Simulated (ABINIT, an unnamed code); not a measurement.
# Excitons of PbBrCl (P4/nmm): kernels and approximations, part 2 of 3

Aim: the absorption spectrum of PbBrCl (P4/nmm) with electron-hole interaction, and what each part of the kernel does.

ABINIT 10.8.3 and the unnamed code; LDA and many-body steps on it, plane waves. Known limits of the many-body steps: not at the basis limit; exchange with frozen shells missing; no spin-orbit coupling; coarse k mesh; bindings not settled in the k mesh.

So far. Step 4 (Self-energy, 2×2×1 mesh, 113 bands, screening to 98 eV): The gap on the mesh goes from 3.63 eV to 4.71 eV, a correction of +1.08 eV. Step 5 (Excitons): The lowest state lies at 4.108 eV, 0.709 eV under the direct gap.

**6. Triplet (no exchange term)**

Level of this step: Bethe-Salpeter equation on LDA with a scissors shift, plane waves, norm-conserving pseudopotentials (ABINIT).

Contents of run.abi:

```
acell 3*1.0 Angstrom
rprim 
  4.703055000000 0.000000000000 0.000000000000
  0.000000000000 4.703055000000 0.000000000000
  0.000000000000 0.000000000000 7.902407000000
ntypat 3
znucl 82 35 17
natom 6
typat 1 1 2 2 3 3
xred 
  0.500000000000 0.000000000000 0.766938000000
  0.000000000000 0.500000000000 0.233062000000
  0.000000000000 0.500000000000 0.635174000000
  0.500000000000 0.000000000000 0.364826000000
  0.000000000000 0.000000000000 0.000000000000
  0.500000000000 0.500000000000 0.000000000000
pp_dirpath "pseudos"
pseudos "Pb.upf, Br.upf, Cl.upf"
ecut 24
ngkpt 2 2 1
nshiftk 1
shiftk 0 0 0
kptopt 1
chksymbreak 0
istwfk *1
occopt 1
irdwfk 1
optdriver 99
bs_calctype 1
mbpt_sciss 1.075 eV
bs_loband 17
nband 35
bs_exchange_term 0
bs_coulomb_term 11
bs_coupling 0
bs_algorithm 1
bs_freq_mesh 0 9 0.05 eV
zcut 0.15 eV
ecuteps 3.6
ecutwfn 12
inclvkb 2
irdscr 1
indata_prefix "in"
outdata_prefix "out"
tmpdata_prefix "tmp"
```

Launch:

```sh
OMP_NUM_THREADS=1 mpirun -n 4 abinit run.abi > log
```

Numbers of over 12 decimals in the logs are rounded to 6 here.

What it wrote:

```text
.Version 10.8.3 of ABINIT. v10.8.2 released Aug 2026.

 Symmetries : space group P4/n m m (#129); Bravais tP (primitive tetrag.)
[... echo of the input left out ...]
== DATASET  1 ==================================================================
-   mpi_nproc: 4, omp_nthreads: 1 (-1 if OMP is not activated)

--- !DatasetInfo
iteration_state: {dtset: 1, }
dimensions: {natom: 6, nkpt: 3, mband: 35, nsppol: 1, nspinor: 1, nspden: 1, mpw: 2346, }
cutoff_energies: {ecut:  12.0, pawecutdg:  -1.0, }
electrons: {nelect:   5.60000000E+01, charge:   0.00000000E+00, occopt:   1.00000000E+00, tsmear:   1.00000000E-02, }

 Exciton: Calculation of dielectric properties by solving the Bethe-Salpeter equation
 in frequency domain and reciprocal space on a transitions basis set.
 Based on a program developed by L. Reining, V. Olevano, F. Sottile,
 S. Albrecht, and G. Onida. Incorporated in ABINIT by M. Giantomassi.

.Using double precision arithmetic ; gwpc =  8

[... cell and pseudopotentials left out ...]
--------------------------------------------------------------------------------

 ==== K-mesh for the wavefunctions ====
 Number of points in the irreducible wedge :     3
[... list of points left out ...]
 Together with 16 symmetry operations and time-reversal symmetry
 yields     4 points in the full Brillouin Zone.

 ==== Q-mesh for the screening function ====
 Number of points in the irreducible wedge :     3
[... list of points left out ...]
 Together with 16 symmetry operations and time-reversal symmetry
 yields     4 points in the full Brillouin Zone.

 vcoul_init : cutoff-mode = AUXILIARY_FUNCTION
 q-points for optical limit:   1
     1)      0.000010    0.000020    0.000030
 setmesh: FFT mesh size selected  =    24x   24x   36
[...]
average of density, n =  0.047342
 r_s =    1.7148
 omega_plasma =   20.9883 [eV]

. Writing resonant excitonic Hamiltonian on file out_BSR; file size=   0.00 [Gb].
 Direct diagonalization of the resonant excitonic Hamiltonian, Matrix size= 336
. Using LAPACK sequential version.
 Excitonic eigenvalues in eV up to n=   32
   3.98379   3.98588   3.98854   3.98876   4.02509   4.02737   4.16067   4.16351
   4.20591   4.21241   4.21448   4.21582   4.21785   4.21816   4.30644   4.31129
   4.31625   4.32082   4.32208   4.33191   4.34446   4.36995   4.40974   4.41079
   4.41196   4.41258   4.42985   4.43684   4.47325   4.47894   4.47945   4.48650

 First excitonic eigenvalue=    3.98 [eV]
 Last  excitonic eigenvalue=   12.19 [eV]

 GW  direct gap       4.82  0.00 [eV]
 EXC direct gap       3.98  0.00 [eV]
 EXC binding energy   0.83  0.00 [eV]

 Excitonic eigenvalues up to the GW energy gap [eV]
  1 (  3.98  0.00)
  2 (  3.99  0.00)
  3 (  3.99  0.00)
[...]
67 (  4.80  0.00)
 68 (  4.82  0.00)

 Macroscopic dielectric function:
 omega [eV] <KS_RPA_nlf>  <GW_RPA_nlf>  <BSE>
   0.0000   5.7170   0.0000   4.8355   0.0000   5.8278   0.0000
   0.0500   5.7176   0.0034   4.8357   0.0018   5.8284   0.0035
   0.1000   5.7193   0.0067   4.8366   0.0035   5.8302   0.0071
[...]
0.4000   5.7530   0.0273   4.8543   0.0142   5.8656   0.0287
   0.4500   5.7626   0.0309   4.8593   0.0161   5.8757   0.0324

 Writing KS-RPA macroscopic dielectric function without local fields to file: out_RPA_NLF_MDF
 Writing GW-RPA macroscopic dielectric function without local fields to file: out_GW_NLF_MDF
 Writing EXC Macroscopic dielectric function to file: out_EXC_MDF

== END DATASET(S) ==============================================================
================================================================================

 -outvars: echo values of variables after computation  --------
           etotal      0.0000000000E+00
            nband          35
             nkpt           3
          spgroup         129
 [... the other variables as echoed above ...]

 Calculation completed.
```

Hardware: 4 MPI ranks of Arm Neoverse V2, shared host.

The lowest triplet lies at 3.984 eV; without spin-orbit coupling triplets are dark, so no spectrum is read.

**7. Beyond Tamm-Dancoff**

Changes to run.abi since step 6:

```diff
@@ -32,5 +32,5 @@
 nband 35
-bs_exchange_term 0
+bs_exchange_term 1
 bs_coulomb_term 11
-bs_coupling 0
+bs_coupling 1
 bs_algorithm 1
```

What it wrote:

```text
.Version 10.8.3 of ABINIT. v10.8.2 released Aug 2026.

 Symmetries : space group P4/n m m (#129); Bravais tP (primitive tetrag.)
[... echo of the input left out ...]
== DATASET  1 ==================================================================
-   mpi_nproc: 4, omp_nthreads: 1 (-1 if OMP is not activated)

--- !DatasetInfo
iteration_state: {dtset: 1, }
dimensions: {natom: 6, nkpt: 3, mband: 35, nsppol: 1, nspinor: 1, nspden: 1, mpw: 2346, }
cutoff_energies: {ecut:  12.0, pawecutdg:  -1.0, }
electrons: {nelect:   5.60000000E+01, charge:   0.00000000E+00, occopt:   1.00000000E+00, tsmear:   1.00000000E-02, }

 Exciton: Calculation of dielectric properties by solving the Bethe-Salpeter equation
 in frequency domain and reciprocal space on a transitions basis set.
 Based on a program developed by L. Reining, V. Olevano, F. Sottile,
 S. Albrecht, and G. Onida. Incorporated in ABINIT by M. Giantomassi.

.Using double precision arithmetic ; gwpc =  8

[... cell and pseudopotentials left out ...]
--------------------------------------------------------------------------------

 ==== K-mesh for the wavefunctions ====
 Number of points in the irreducible wedge :     3
[... list of points left out ...]
 Together with 16 symmetry operations and time-reversal symmetry
 yields     4 points in the full Brillouin Zone.

 ==== Q-mesh for the screening function ====
 Number of points in the irreducible wedge :     3
[... list of points left out ...]
 Together with 16 symmetry operations and time-reversal symmetry
 yields     4 points in the full Brillouin Zone.

 vcoul_init : cutoff-mode = AUXILIARY_FUNCTION
 q-points for optical limit:   1
     1)      0.000010    0.000020    0.000030
 setmesh: FFT mesh size selected  =    24x   24x   36
[...]
q = (  0.000000  0.000000  2.376722) [r.l.u.]
 q = (  1.414487  0.000000  0.000000) [r.l.u.]
 q = (  0.000000  1.414487  0.000000) [r.l.u.]
 q = (  0.000000  0.000000  2.376722) [r.l.u.]
 Number of electrons calculated from density =   55.8419; Expected =   56.0000
 average of density, n =  0.047342
 r_s =    1.7148
 omega_plasma =   20.9883 [eV]

. Writing resonant excitonic Hamiltonian on file out_BSR; file size=   0.00 [Gb].
. Writing coupling excitonic Hamiltonian on file out_BSC; file size=   0.00 [Gb].
. Direct diagonalization of the full excitonic Hamiltonian, Matrix size= 672
. Using LAPACK sequential version to solve FHv = ev with H positive definite.
 First excitonic eigenvalue:    4.11 [eV].
 Last  excitonic eigenvalue:   12.26 [eV].

 GW  direct gap       4.82  0.00 [eV]
 EXC direct gap       4.11  0.00 [eV]
 EXC binding energy   0.71  0.00 [eV]

 Excitonic eigenvalues up to the GW energy gap [eV]
337 (  4.11  0.00)
338 (  4.11  0.00)
339 (  4.13  0.00)
[...]
395 (  4.81  0.00)
396 (  4.82  0.00)

 Macroscopic dielectric function:
 omega [eV] <KS_RPA_nlf>  <GW_RPA_nlf>  <BSE>
   0.0000   5.7170   0.0000   4.8355   0.0000   5.4943   0.0000
   0.0500   5.7176   0.0034   4.8357   0.0018   5.4948   0.0030
   0.1000   5.7193   0.0067   4.8366   0.0035   5.4963   0.0061
[...]
0.4000   5.7530   0.0273   4.8543   0.0142   5.5267   0.0246
   0.4500   5.7626   0.0309   4.8593   0.0161   5.5353   0.0278

 Writing KS-RPA macroscopic dielectric function without local fields to file: out_RPA_NLF_MDF
 Writing GW-RPA macroscopic dielectric function without local fields to file: out_GW_NLF_MDF
 Writing EXC Macroscopic dielectric function to file: out_EXC_MDF

== END DATASET(S) ==============================================================
================================================================================

 -outvars: echo values of variables after computation  --------
           etotal      0.0000000000E+00
            nband          35
             nkpt           3
          spgroup         129
 [... the other variables as echoed above ...]

 Calculation completed.
```

Hardware: 4 MPI ranks.

Numbers from this step:

```
direct gap of the transition levels              : 4.817 eV
transitions in the window                        : 336
lowest state                                     : 4.11 eV
binding of the lowest state below the direct gap : 0.7074 eV
Coulomb term of one mesh cell                    : 0.7794 eV
```

The binding is 0.91 times the screened Coulomb term of one mesh cell (0.78 eV), so it is not shown settled.

The lowest state lies at 4.110 eV, 0.707 eV under the direct gap.

**8. Dielectric constant by perturbation theory**

This step: unnamed code; DFT, LDA, linear response to an electric field, plane waves, PAW.

The response to a uniform field gives ε∞, a yardstick for the screening that GW builds on its mesh.

Contents of input.yaml:

```yaml
crystal:
  lattice:
    - [4.703055, 0.0, 0.0]
    - [0.0, 4.703055, 0.0]
    - [0.0, 0.0, 7.902407]
  atoms:
    - { symbol: Pb, position: [0.5, 0.0, 0.766938] }
    - { symbol: Pb, position: [0.0, 0.5, 0.233062] }
    - { symbol: Br, position: [0.0, 0.5, 0.635174] }
    - { symbol: Br, position: [0.5, 0.0, 0.364826] }
    - { symbol: Cl, position: [0.0, 0.0, 0.0] }
    - { symbol: Cl, position: [0.5, 0.5, 0.0] }
kpoints:
  mp_grid: { grid: [6, 6, 4] }
hamiltonian:
  xc: lda
scf:
  occupations: { method: fixed }
dielectric: {}
```

Launch:

```sh
dft run input.yaml --threads 4 --pin off --max-ram 5529MiB --backend cpu --events-out ev --progress --plain --runs-dir out
```

What it wrote:

```text
Engine: dft, aarch64-unknown-linux-gnu
Pseudopotentials: kind: paw
Pseudopotential: Pb, paw, valence charge 14, recommended cutoff 420 eV (normal), Pb.paw
Pseudopotential: Br, paw, valence charge 7, recommended cutoff 420 eV (normal), Br.paw
Pseudopotential: Cl, paw, valence charge 7, recommended cutoff 420 eV (normal), Cl.paw
Functional definition: SPW92
  exchange = slater_x
  correlation = pw_c
[...]
site 2:
[...]
site 3:
[...]
site 4:
[...]
-0.00000    0.00000   -2.18521
    site 5:
        -1.79432    0.00000    0.00000
         0.00000   -1.79432    0.00000
         0.00000    0.00000   -2.18521
  Z* charge neutrality: 4.021e-3 e pre-enforcement
  solved inside a basis spanned on kpoints, on 6×6×4 k-points, its susceptibility summed on 10×10×6: ε∞ is read to err by 1.8e-2, Z* by 1.9e-2 e (field_mesh: kpoints solves on kpoints); Z* is corrected for what the basis lacks
[key lines of the parts left out:]
SCF converged after 9 iterations
Free energy (F): -30686.131193 eV
Fermi energy:    4.027717 eV
```

Wall time 49 s (4 threads); peak memory 1.7 GiB; 3.1 min of CPU time.

The field response gives a mean ε∞ of 6.10, which the model screening below takes as its input.

**9. Model screening**

This step: ABINIT 10.8.3; Bethe-Salpeter equation on LDA with a scissors shift, plane waves, norm-conserving pseudopotentials.

Changes to run.abi since step 7:

```diff
@@ -31,8 +31,8 @@
 bs_loband 17
-nband 35
+nband 36
 bs_exchange_term 1
-bs_coulomb_term 11
-bs_coupling 1
-bs_algorithm 1
-bs_freq_mesh 0 9 0.05 eV
+bs_coulomb_term 21
+bs_coupling 0
+bs_algorithm 2
+bs_freq_mesh 0 11 0.1 eV
 zcut 0.15 eV
@@ -41,3 +41,6 @@
 inclvkb 2
-irdscr 1
+mdf_epsinf 6.1
+irdden 1
+bs_haydock_niter 300
+bs_haydock_tol -0.02 0
 indata_prefix "in"
```

Launch:

```sh
OMP_NUM_THREADS=1 mpirun -n 4 abinit run.abi > log
```

What it wrote:

```text
.Version 10.8.3 of ABINIT. v10.8.2 released Aug 2026.

 Symmetries : space group P4/n m m (#129); Bravais tP (primitive tetrag.)
[... echo of the input left out ...]
== DATASET  1 ==================================================================
-   mpi_nproc: 4, omp_nthreads: 1 (-1 if OMP is not activated)

--- !DatasetInfo
iteration_state: {dtset: 1, }
dimensions: {natom: 6, nkpt: 3, mband: 36, nsppol: 1, nspinor: 1, nspden: 1, mpw: 2346, }
cutoff_energies: {ecut:  12.0, pawecutdg:  -1.0, }
[...]
0.1000   5.8269   0.0068   4.9331   0.0036   5.5683   0.0057
   0.2000   5.8336   0.0136   4.9366   0.0071   5.5740   0.0114
[...]
0.8000   5.9728   0.0577   5.0090   0.0296   5.6906   0.0482
   0.9000   6.0138   0.0661   5.0300   0.0337   5.7249   0.0550

== END DATASET(S) ==============================================================
================================================================================

 -outvars: echo values of variables after computation  --------
           etotal      0.0000000000E+00
            nband          36
             nkpt           3
          spgroup         129
 [... the other variables as echoed above ...]

 Calculation completed.
```

Hardware: 4 MPI ranks.

Numbers from this step:

| Property | Result |
| --- | --- |
| direct gap of the transition levels | 4.817 eV |
| transitions in the window | 384 |
| Coulomb term of one mesh cell | 0.7559 eV |

The ε₂ has structure finer than the step of the table below, so its rows give means over 0.5 eV, whole bins alone (the curve runs from 0 to 10.9 eV). Peaks (eV: height): BSE 4.70: 25.9; no electron-hole interaction 5.30: 25.9, 6.30: 11.6; Kohn-Sham, no shift 4.30: 25.9, 5.20: 11.7.

Mean over the three Cartesian directions of q; broadening 0.15 eV; transition window only. Limits: finite bands, cutoff and mesh; exchange with frozen shells missing; no spin-orbit coupling; coarse k mesh; exciton not shown settled in the k mesh. Table of ε₂ by photon energy; means over each step:

| photon energy (eV) | BSE | no electron-hole interaction | Kohn-Sham, no shift |
| --- | --- | --- | --- |
| 0.5 | 0.0293 | 0.0181 | 0.0349 |
| 1.0 | 0.0627 | 0.0381 | 0.0757 |
| 1.5 | 0.106 | 0.0623 | 0.131 |
| 2.0 | 0.171 | 0.0945 | 0.218 |
| 2.5 | 0.282 | 0.142 | 0.383 |
| 3.0 | 0.514 | 0.218 | 0.796 |
| 3.5 | 1.20 | 0.363 | 2.94 |
| 4.0 | 6.21 | 0.711 | 15.3 |
| 4.5 | 21.2 | 2.30 | 19.1 |
| 5.0 | 16.7 | 12.5 | 9.28 |
| 5.5 | 7.40 | 20.9 | 7.62 |
| 6.0 | 4.70 | 9.56 | 3.05 |
| 6.5 | 1.62 | 8.50 | 1.79 |
| 7.0 | 1.38 | 3.47 | 2.42 |
| 7.5 | 1.82 | 1.80 | 2.11 |
| 8.0 | 1.59 | 2.38 | 0.945 |
| 8.5 | 0.912 | 2.30 | 0.956 |
| 9.0 | 1.25 | 1.00 | 2.75 |
| 9.5 | 2.38 | 0.847 | 1.03 |
| 10.0 | 1.14 | 2.69 | 0.277 |
| 10.5 | 0.428 | 1.28 | 0.596 |

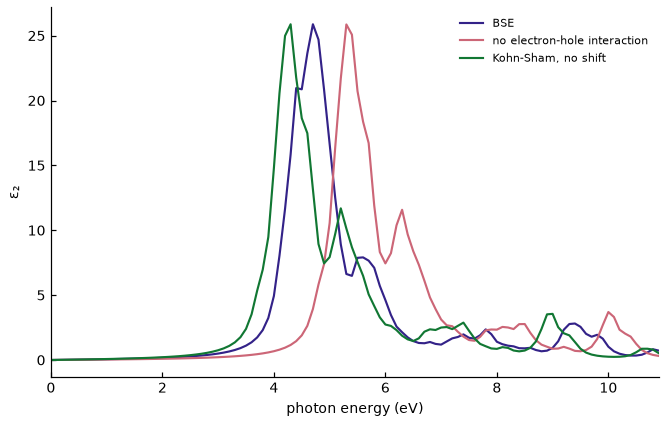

ε₂ against photon energy.

**10. Empty states on the mesh, 4×4×2 mesh, 46 bands**

This step: DFT, LDA, plane waves, norm-conserving pseudopotentials.

Changes to run.abi since step 9:

```diff
@@ -19,28 +19,15 @@
 ecut 24
-ngkpt 2 2 1
+ngkpt 4 4 2
 nshiftk 1
-shiftk 0 0 0
-kptopt 1
+shiftk 0.11 0.21 0.31
+kptopt 3
 chksymbreak 0
+iscf -2
+irdden 1
 istwfk *1
-occopt 1
-irdwfk 1
-optdriver 99
-bs_calctype 1
-mbpt_sciss 1.075 eV
-bs_loband 17
-nband 36
-bs_exchange_term 1
-bs_coulomb_term 21
-bs_coupling 0
-bs_algorithm 2
-bs_freq_mesh 0 11 0.1 eV
-zcut 0.15 eV
-ecuteps 3.6
-ecutwfn 12
-inclvkb 2
-mdf_epsinf 6.1
-irdden 1
-bs_haydock_niter 300
-bs_haydock_tol -0.02 0
+nband 46
+nbdbuf 4
+tolwfr 1e-09
+nstep 60
+prtvol 0
 indata_prefix "in"
```

What it wrote:

```text
.Version 10.8.3 of ABINIT. v10.8.2 released Aug 2026.

 Symmetries : space group P4/n m m (#129); Bravais tP (primitive tetrag.)
[... echo of the input left out ...]
== DATASET  1 ==================================================================
-   mpi_nproc: 4, omp_nthreads: 1 (-1 if OMP is not activated)

--- !DatasetInfo
iteration_state: {dtset: 1, }
dimensions: {natom: 6, nkpt: 32, mband: 46, nsppol: 1, nspinor: 1, nspden: 1, mpw: 6644, }
cutoff_energies: {ecut:  24.0, pawecutdg:  -1.0, }
[...]
0.02188    0.02837    0.02989    0.03273    0.17911    0.19113    0.19289    0.19462
   0.23860    0.24020    0.28487    0.35442    0.37086    0.37549    0.37696    0.40754
   0.41708    0.41984    0.43881    0.44337    0.49110    0.49924
 prteigrs : prtvol=0 or 1, do not print more k-points.

== END DATASET(S) ==============================================================
================================================================================

 -outvars: echo values of variables after computation  --------
            nband          46
             nkpt          32
          spgroup         129
 [... the other variables as echoed above ...]

 Calculation completed.
```

This step gave:

* gap: 3.092 eV
* k of the valence top: 0.2775, -0.4475, 0.155
* k of the conduction bottom: 0.2775, 0.3025, -0.345
* least direct gap: 3.142 eV
* k points computed: 32
* lowest point of the top converged band, above the valence top: 10.20 eV

On this mesh the gap is 3.092 eV.

**11. Denser, shifted k mesh (4×4×2)**

This step: Bethe-Salpeter equation on LDA with a scissors shift, plane waves, norm-conserving pseudopotentials.

Changes to run.abi since step 10:

```diff
@@ -24,10 +24,23 @@
 chksymbreak 0
-iscf -2
+istwfk *1
+occopt 1
+irdwfk 1
+optdriver 99
+bs_calctype 1
+mbpt_sciss 1.075 eV
+bs_loband 17
+nband 35
+bs_exchange_term 1
+bs_coulomb_term 21
+bs_coupling 0
+bs_algorithm 2
+bs_freq_mesh 0 10 0.1 eV
+zcut 0.15 eV
+ecuteps 3
+ecutwfn 12
+inclvkb 2
+mdf_epsinf 6.1
 irdden 1
-istwfk *1
-nband 46
-nbdbuf 4
-tolwfr 1e-09
-nstep 60
-prtvol 0
+bs_haydock_niter 300
+bs_haydock_tol -0.02 0
 indata_prefix "in"
```

What it wrote:

```text
.Version 10.8.3 of ABINIT. v10.8.2 released Aug 2026.

 Symmetries : space group P4/n m m (#129); Bravais tP (primitive tetrag.)
[... echo of the input left out ...]
== DATASET  1 ==================================================================
-   mpi_nproc: 4, omp_nthreads: 1 (-1 if OMP is not activated)

--- !DatasetInfo
iteration_state: {dtset: 1, }
dimensions: {natom: 6, nkpt: 32, mband: 35, nsppol: 1, nspinor: 1, nspden: 1, mpw: 2359, }
cutoff_energies: {ecut:  12.0, pawecutdg:  -1.0, }
[...]
0.1000   5.4730   0.0071   4.6112   0.0035   5.1602   0.0055
   0.2000   5.4801   0.0142   4.6147   0.0071   5.1657   0.0110
[...]
0.8000   5.6265   0.0612   4.6871   0.0297   5.2788   0.0468
   0.9000   5.6701   0.0704   4.7082   0.0339   5.3121   0.0536

== END DATASET(S) ==============================================================
================================================================================

 -outvars: echo values of variables after computation  --------
           etotal      0.0000000000E+00
            nband          35
             nkpt          32
          spgroup         129
 [... the other variables as echoed above ...]

 Calculation completed.
```

This step gave:

* direct gap of the transition levels: 4.218 eV
* transitions in the window: 2688
* Coulomb term of one mesh cell: 0.3780 eV

The ε₂ has structure finer than the step of the table below, so its rows give means over 1 eV, whole bins alone (the curve runs from 0 to 10 eV). Peaks (eV: height): BSE 4.1: 16.0, 5.3: 11.4; no electron-hole interaction 4.8: 10.6, 6.1: 11.3; Kohn-Sham, no shift 3.7: 10.5, 5.0: 11.2.

Mean over the three Cartesian directions of q; broadening 0.15 eV; transition window only. Limits: finite bands, cutoff and mesh; exchange with frozen shells missing; no spin-orbit coupling; coarse k mesh; exciton not shown settled in the k mesh. ε₂ against photon energy; means over each step:

| photon energy (eV) | BSE | no electron-hole interaction | Kohn-Sham, no shift |
| --- | --- | --- | --- |
| 1 | 0.0626 | 0.0390 | 0.0835 |
| 2 | 0.181 | 0.101 | 0.281 |
| 3 | 0.723 | 0.270 | 3.26 |
| 4 | 9.80 | 2.62 | 9.35 |
| 5 | 10.2 | 9.37 | 9.96 |
| 6 | 6.04 | 10.1 | 4.68 |
| 7 | 1.97 | 5.04 | 1.90 |
| 8 | 0.989 | 2.03 | 1.22 |
| 9 | 1.09 | 1.23 | 1.07 |

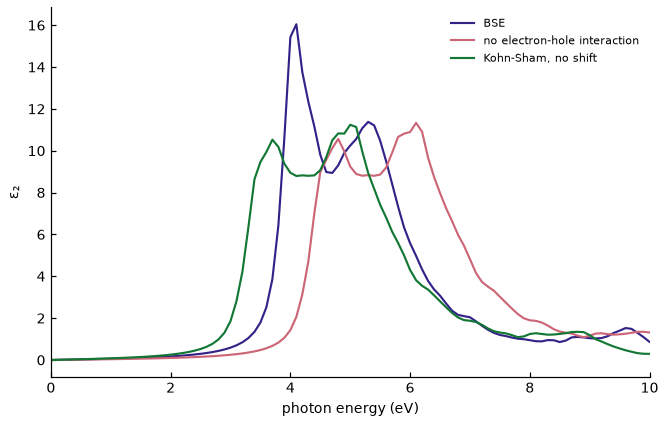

ε₂ against photon energy.

(Continued in part 3 of 3.)

[Paths, hosts, dates, memory and timing lines, banners, echoed tables and standing remarks are left out of the program output.]

[Logs are printed without paths, hosts, clocks, repeated set-up lines and the standing remarks that a program may print on its own settings, such as how far it seeks lower states.]

[Runs of the session that timed out or met a known fault of the program may be left out.]

[Hosts, paths, dates, database ids (printed as entryN), source tags and the programs' standing remarks are cut or masked in the printed files.]

[G0W0 gaps are taken among the corrected bands and points alone; a level outside them can change the order at an edge.]

[Where the unnamed code stands beside ABINIT at settings called matched, ABINIT's density can come from a denser mesh and the files from another edition; pairs whose starting gaps differed by over 0.03 eV were left out, so agreement reads better than it is.]
